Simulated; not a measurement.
## CdO (Monteponite, Fm-3m): phonons and vibrational spectra

Task: relax CdO (Monteponite, Fm-3m), then find its harmonic phonons.

Main program and level: unnamed code; DFT PBEsol, scalar-relativistic, plane waves, PAW.

**Measured values to reproduce.**

“Correlations of charge neutrality level with electronic structure and p-d hybridization” (2017, pmc:5244377) quotes from earlier work for CdO, rocksalt (literature value from the 1960s): infrared mode (zone-centre TO) 262 cm⁻¹ [Literature value from 1960s infrared work, described only as suggested; sample details …].

This is a report of a sequence of runs, with most program output left out.

## (1) Set-up

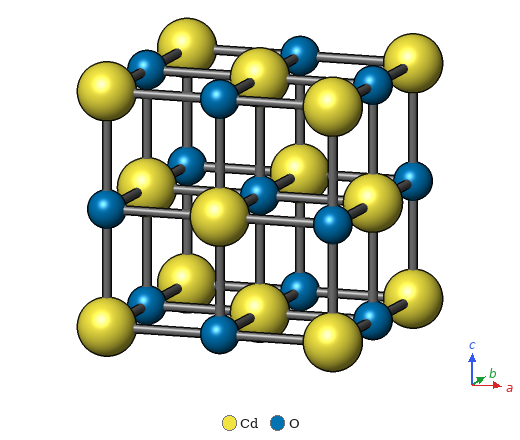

Start, viewed slightly off an axis; cadmium yellow, oxygen blue. This picture shows the conventional cell, with its axes. Some periodic images of atoms are drawn too.

## (2) Relaxation

Harmonic phonons are second derivatives at a point where the forces vanish, and they are wanted at zero stress, so atoms and cell are relaxed first.

File input.yaml:

```yaml
crystal:
  lattice:
    - [0.0, 2.3495, 2.3495]
    - [2.3495, 0.0, 2.3495]
    - [2.3495, 2.3495, 0.0]
  atoms:
    - { symbol: Cd, position: [0.0, 0.0, 0.0] }
    - { symbol: O, position: [0.5, 0.5, 0.5] }
kpoints:
  mp_grid: { grid: [18, 18, 18] }
hamiltonian:
  xc: pbesol
scf:
  occupations: { method: gaussian, width: 0.1 }
output:
  forces: true
  stress: true
  eigenvalues: true
relax:
  adjacent_minimum: "off"
  f_tol: 0.005
  max_steps: 80
  cell: { stress_tol: 0.05 }
```

Launch:

```sh
$ dft run input.yaml --threads 4 --pin off --max-ram 8192MiB --backend cpu --events-out ev --progress --plain --runs-dir out
```

The job ended after 3.7 s (4 threads of Arm Neoverse V2, shared host; peak memory 0.38 GiB).

Step by step:

```
step  energy less that of the first step (eV)  largest force component (eV/Å)  pressure (GPa)  volume (Å³)
   1                                   0.0000                          0.0000           -0.79        25.94
   2                                  -0.0009                          0.0000            0.18        25.77
   3                                  -0.0008                          0.0000            0.00        25.80
  4*                                  -0.0003                          0.0000           -0.03        25.80
```

Relaxation steps marked * repeat the geometry before them on a plane-wave basis chosen anew for their cell, so energy and pressure can jump there.

Forces are held to the 48 operations that the run works with; a distortion that breaks them can't arise in this run.

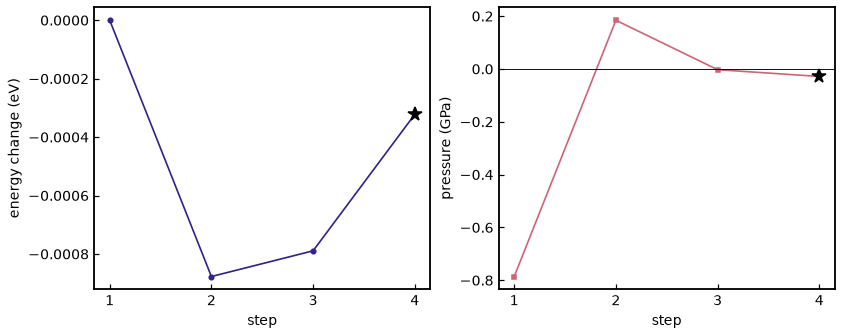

Energy and pressure along the relaxation. Stars mark steps on a basis chosen anew.

```
conventional cell, symmetrised  before  after  change
                         a (Å)   4.699  4.691  -0.2 %
                         b (Å)   4.699  4.691  -0.2 %
                         c (Å)   4.699  4.691  -0.2 %
              volume (Å³/atom)   12.97  12.90  -0.5 %
```

Final coordinates:

```
Cd O
1.0
     0.00000    2.34536    2.34536
     2.34536    0.00000    2.34536
     2.34536    2.34536    0.00000
Cd O
1 1
Direct
  0.00000 0.00000 0.00000
  0.50000 0.50000 0.50000
```

This step gave:

```
pressure          : -0.02820 GPa
volume per atom   : 12.90 Å³
gap on the k-mesh : 0 eV
```

In this step the volume went from 12.97 to 12.90 Å³/atom.

## (3) Relaxing to small forces for the phonons

Phonons need a cell at rest on their own settings, so the relaxation is repeated with tight tolerances on forces and stress on the k mesh and occupations of the first response run.

input.yaml, the sections that differ from step 2:

```yaml
crystal:
  lattice:
    - [0.0, 2.3453603848, 2.3453603848]
    - [2.3453603848, 0.0, 2.3453603848]
    - [2.3453603848, 2.3453603848, 0.0]
  atoms:
    - { symbol: Cd, position: [0.0, 0.0, 0.0] }
    - { symbol: O, position: [0.5, 0.5, 0.5] }
scf:
  occupations: { method: methfessel_paxton, width: 0.2 }
relax:
  adjacent_minimum: "off"
  f_tol: 0.001
  max_steps: 60
  cell: { stress_tol: 0.01 }
# kpoints, hamiltonian, output: as in step 2
```

Elapsed: 3.7 s, on 4 threads; peak memory 0.38 GiB; 13 s of CPU time.

Little changed from the start: no atom moved by 0.005 Å and no cell edge by 0.1 %.

Numbers from this step:

| Item | Value |
| --- | --- |
| pressure | -0.001797 GPa |

The forces vanish by symmetry and the pressure is -0.002 GPa, within the tolerances set. The cell now holds 12.90 Å³/atom.

## (4) Linear response at the zone centre

The zone centre is the only wavevector solved here; it holds the modes that light can see, as far as symmetry allows. No field response is asked, since the mesh shows no gap.

input.yaml, the sections that differ from step 3:

```yaml
crystal:
  lattice:
    - [0.0, 2.3450911328, 2.3450911328]
    - [2.3450911328, 0.0, 2.3450911328]
    - [2.3450911328, 2.3450911328, 0.0]
  atoms:
    - { symbol: Cd, position: [0.0, 0.0, 0.0] }
    - { symbol: O, position: [0.5, 0.5, 0.5] }
output:
  eigenvalues: true
phonons:
  method: dfpt
# kpoints, hamiltonian, scf: as in step 3
# relax: removed
```

Wall time 12 s (4 threads); peak memory 0.8 GiB; 45 s of CPU time.

Numbers from this step:

```
sum-rule residual before enforcement                    : 3.02e-5 eV/Å²
point group                                             : m-3m
highest optical mode at the zone centre (no LO-TO term) : 253.2 cm⁻¹
lowest optical zone-centre mode                         : 253.2 cm⁻¹
```

Patterns of degenerate modes are one choice out of their space. Modes at Γ, with each element's share of the kinetic energy:

```
mode  frequency (cm⁻¹)  symmetry  Cd %  O %
   1               0.0  acoustic    88   12
   2               0.0  acoustic    88   12
   3               0.0  acoustic    88   12
   4             253.2       T1u    12   88
   5             253.2       T1u    12   88
   6             253.2       T1u    12   88
```

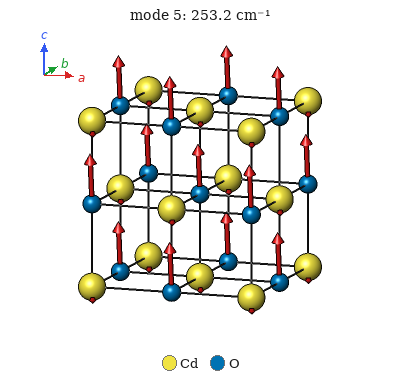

Displacement patterns of mode 5 at Γ; arrows are exaggerated. Some periodic images of atoms are drawn too.

Before it was imposed, the acoustic sum rule was missed by 3.0e-5 eV/Å². Small misses are needed for a sound result but don't prove that mesh and cutoff are converged. The lowest optical mode is real, 253 cm⁻¹.

## (5) Summary of results

* space group after relaxation (within 0.01 Å): Fm-3m
* volume per atom: 12.9 Å³
* electronic character: no gap on this mesh
* highest optical mode at the zone centre (no LO-TO term): 253 cm⁻¹
* lowest optical zone-centre mode: 253 cm⁻¹
* imaginary modes at Γ (the only wavevector solved): none

**Reading.** The structure is stable against zone-centre distortions, since no mode there is imaginary; other wavevectors were not solved, so zone-boundary instabilities are untested. The optical modes at Γ form one degenerate level at 253 cm⁻¹. No dispersion was computed. The highest mode in this list at Γ, 253.2 cm⁻¹, is mostly motion of O (88 % of the kinetic energy). With no gap, or one that is small against the smearing, the frequencies hang on the k mesh and the smearing, most of all near Kohn anomalies. A semilocal functional can close a gap that the real compound would have, so the metallic treatment may be an artefact of the level. These are harmonic frequencies at zero temperature: anharmonic shifts, linewidths and thermal expansion are left out.

Calculation against experiment:

```
                            quantity  measured   PBEsol, PAW
infrared mode, zone-centre TO (cm⁻¹)       262  253 (-3.4 %)
```

Measured values from pmc:5244377 (2017).

Verdict: The infrared mode is off by -3.4 %: fair agreement. The grades are ours: good and fair within 3 and 7 % for the infrared mode. Zero-point motion and thermal expansion are not in the computed infrared mode.

[Logs are printed without paths, hosts, clocks, repeated set-up lines and the standing remarks that a program may print on its own settings, such as how far it seeks lower states.]

[Hosts, paths, dates, database ids (printed as entryN), source tags and the programs' standing remarks are cut or masked in the printed files.]
